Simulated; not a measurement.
# Dielectric function and optical constants of AlP, part 2 of 2

Aim: the dielectric function of AlP, and the optical constants that follow from it. The cell comes from an older database entry, whose edges can differ from later determinations, mostly by under a per cent.

DFT, PBE, plane-wave PAW, default files, scalar-relativistic, independent-particle optical response without local fields.

So far. Step 2 (Ground state and bands): There is a gap, 1.57 eV on the path, so no carriers' term is needed. The cell is left with a pressure of 2.8 GPa, as it stands unrelaxed at this level.

The database entry behind the starting cell differs from later determinations by our own check (0.1 to 0.3 % short, probably kX units), so it need not match the best structure at ambient conditions.

**3. Spectrum (continued)**

From ε follow the optical constants at some laser and lamp lines:

| wavelength (nm) | n | k | R (%) | 1/α |
| --- | --- | --- | --- | --- |
| 1550 | 2.99 | 0.000 | 24.8 | over 1 mm |
| 1064 | 3.03 | 0.000 | 25.4 | over 1 mm |
| 800 | 3.10 | 0.000 | 26.2 | over 1 mm |
| 633 | 3.20 | 0.000 | 27.4 | over 1 mm |
| 532 | 3.34 | 0.000 | 29.0 | over 1 mm |
| 365 | 4.35 | 0.035 | 39.2 | 834 nm |
| 193 | 1.32 | 2.841 | 60.8 | 5.4 nm |

Rows near the edge hang on the gap, which this functional as a rule makes too small, and phonon-assisted absorption is left out.

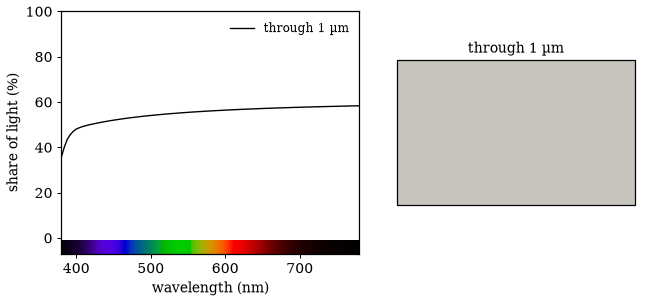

Light through 1 µm across the visible range, with the colour that it makes of daylight (sRGB).

Through 1 µm of it, D65 light comes out colourless, dimmed by reflection (x = 0.319, y = 0.336; 55 % transmitted).

The f-sum over the summed bands holds 7.1 of the cell's 8 electrons outside the frozen cores. Up to 22 eV the strength has a mean oscillator energy of 5.5 eV, close to the main peak.

**4. Static response with local fields**

A static field by perturbation theory: the induced potential is included, and the Born charges come with it.

This step: DFT, PBE, plane-wave PAW, default files, scalar-relativistic, static field response by perturbation theory with local fields.

The input, input.yaml:

```yaml
crystal:
  lattice:
    - [0.0, 2.7255, 2.7255]
    - [2.7255, 0.0, 2.7255]
    - [2.7255, 2.7255, 0.0]
  atoms:
    - { symbol: P, position: [0.75, 0.75, 0.75] }
    - { symbol: Al, position: [0.0, 0.0, 0.0] }
kpoints:
  mp_grid: { grid: [7, 7, 7] }
scf:
  occupations: { method: fixed }
hamiltonian:
  xc: pbe
  pseudopotentials: { kind: paw }
dielectric: {}
```

Run with:

```
> dft run input.yaml --threads 4 --pin off --max-ram 8192MiB --backend cpu --events-out ev --progress --plain --runs-dir out
```

Numbers of over 12 decimals in the logs are rounded to 6 here.

Log:

```text
[...]
Crystal: 2 atoms, lattice volume = 40.492 Å³
Basis set: ecut = 420 eV, 749 PW (Γ), exchange–correlation on 54×54×54 points (8 copies of the dense FFT grid, shifted against one another)
Bands: 8, of which v1, the nominal top of the filled ones, is band 4 counted from 1 (3 counted from 0)
Symmetry: 24 space group operations
k-points: 64 of 343 (irreducible under 4 space group operations, time reversal used)
[...]
SCF iter   1: F=—  HF=-1294.430880 eV  |F-HF|=—  |Δ(HF+E_count)|=         —  Δρ=1.16e-3  dr2=8.80e-4  ethr=1.77e-3  ⟨swp⟩=5.2  Hψ=3750  notcnv=0  defer=118
[...]
SCF iter   7: F=-1294.430775 eV  HF=-1294.430775 eV  |F-HF|=4.09e-12  |Δ(HF+E_count)|=  7.82e-11  Δρ=1.15e-7  dr2=6.81e-12  ethr=1.25e-12  ⟨swp⟩=4.8  Hψ=3502  notcnv=0
SCF 1 converged in 7 iterations: F = -1294.430775 eV  dr2 = 6.81e-12
[...]
DFPT response loops at Γ: preconditioner auto → none (the input reference at scf.mixing.eps_inf says where Resta's filter doesn't serve); β = 0.50; Broyden in place of MSR1
── the response to a field inside a basis, on 8×8×8 k-points: an SCF that follows is theirs, and a resumed run solves both again ──
Bands: 5, of which v1, the nominal top of the filled ones, is band 4 counted from 1 (3 counted from 0)
k-points: 60 of 512 (irreducible under 6 space group operations, time reversal used)
[...]
Eigensolver: Dense (60 Hₖ)
SCF iter   1: F=—  HF=-1294.433293 eV  |F-HF|=—  |Δ(HF+E_count)|=         —  Δρ=1.01e-4  dr2=6.58e-6  ethr=1.00e-1
[...]
SCF iter   3: F=-1294.433292 eV  HF=-1294.433292 eV  |F-HF|=5.00e-8  |Δ(HF+E_count)|=   1.60e-7  Δρ=1.58e-5  dr2=5.98e-8  ethr=4.22e-9
SCF 1 converged in 3 iterations: F = -1294.433292 eV  dr2 = 5.98e-8
[...]
SCF converged after 7 iterations
Free energy (F): -1294.430775 eV
[...]
Internal energy: -1294.430775 eV  (E = F + TS)
E sigma→0 (E₀):  -1294.430775 eV
Fermi energy:    5.093891 eV
[...]
--- Band table (eV; the first three rows and the last of 64) ---
[...]
--- Dielectric response (ions clamped): 3 representative field directions + reference, inside a basis on a mesh of 512 k-points (Σ response iterations 12) ---
  ε∞ (high-frequency dielectric tensor):
        8.073126     0.000000     0.000000
        0.000000     8.073126     0.000000
        0.000000     0.000000     8.073126
  Born effective charges Z* (e; rows j = field, columns β = displacement):
    site 0:
        -2.22675    0.00000   -0.00000
         0.00000   -2.22675   -0.00000
        -0.00000   -0.00000   -2.22675
    site 1:
         2.22675   -0.00000    0.00000
        -0.00000    2.22675    0.00000
         0.00000    0.00000    2.22675
  Z* charge neutrality: 3.833e-4 e pre-enforcement
  solved inside a basis spanned on kpoints, on 8×8×8 k-points, its susceptibility summed on 12×12×12: ε∞ is read to err by 2.2e-2, Z* by 7.5e-3 e (field_mesh: kpoints solves on kpoints); Z* is corrected for what the basis lacks
```

Run time: 5.3 s. Hardware: 4 threads of Arm Neoverse V1, shared host; peak memory 0.37 GiB; 19 s of CPU time.

Numbers from this step:

- electronic dielectric constant ε∞, mean over x, y and z (by symmetry where fewer were run): 8.073

ε∞ with local fields:

```
8.07 0.00 0.00
0.00 8.07 0.00
0.00 0.00 8.07
```

Diagonal elements. Born, by row:

| atom | Z*xx (e) | Z*yy (e) | Z*zz (e) |
| --- | --- | --- | --- |
| P1 | -2.227 | -2.227 | -2.227 |
| Al2 | 2.227 | 2.227 | 2.227 |

Mean Born charges are P -2.23 and Al +2.23, against formal valences of -3 and +3. They fall short of the ionic values, as in covalent bonds.

**5. What came out**

```yaml
gap_on_the_path: 1.57 eV
least_direct_gap_on_the_path: 3.35 eV
electronic_dielectric_constant_eps_infinity_mean_over_x_y_and_z_by_symmetry_where_fewer_were_run_independent_particles: 8.71
absorption_onset_first_axis_alpha_over_1e4_cm_minus1_or_the_direct_gap_if_that_lies_higher: 3.38 eV
main_peak_of_im_epsilon_first_axis: 4.52 eV
centre_of_weight_of_the_strongest_loss_peak_in_the_window_first_axis: 17.0 eV
photocurrent_from_vertical_transitions_in_a_film_500_nm_thick_on_a_perfect_mirror_two_passes_am1p5g_no_front_reflection_all_carriers_collected: 0.638 mA/cm²
electronic_dielectric_constant_eps_infinity_mean_over_x_y_and_z_by_symmetry_where_fewer_were_run_static_response_with_local_fields: 8.07
```

What this shows: At this level (PBE, independent particles) AlP has ε∞ = 8.71 (8.07 with local fields) and n = 2.99 at 1550 nm; absorption sets in near 3.4 eV, and Im ε peaks at 4.5 eV. The gap is indirect (1.57 eV), so absorption without phonons can begin only at the direct gap of 3.35 eV. The absorption coefficient passes 10⁴ cm⁻¹ at 3.38 eV, in the ultraviolet, so the visible is passed, but for phonon-assisted absorption over the indirect gap, which is left out. The strongest loss structure up to 22 eV has its centre of weight at 17.0 eV; a free-electron gas of the 7.1 electrons in the f-sum would put its plasmon at 15.5 eV. Distinct maxima of Im ε, read by a parabola through the highest points, lie at 4.52 eV (38) and 5.55 eV (17). The f-sum over the summed bands holds 7.1 of the cell's 8 electrons outside the frozen cores. Up to 22 eV the strength has a mean oscillator energy of 5.5 eV, close to the main peak. Through 1 µm of it, D65 light comes out colourless, dimmed by reflection (x = 0.319, y = 0.336; 55 % transmitted). With local fields and the functional's kernel the static response is 8.07 against 8.71 for independent particles (-7 %). In the base spectrum excitons and phonon-assisted transitions are missing, and so are local fields; PBE gaps are as a rule too small, which pulls the onset down and ε∞ up. In the base run ε includes the program's bounded estimate of what the bands above those summed add.

[Logs are printed without paths, hosts, clocks, repeated set-up lines and the standing remarks that a program may print on its own settings, such as how far it seeks lower states.]

[Hosts, paths, dates, database ids (printed as entryN), source tags and the programs' standing remarks are cut or masked in the printed files.]
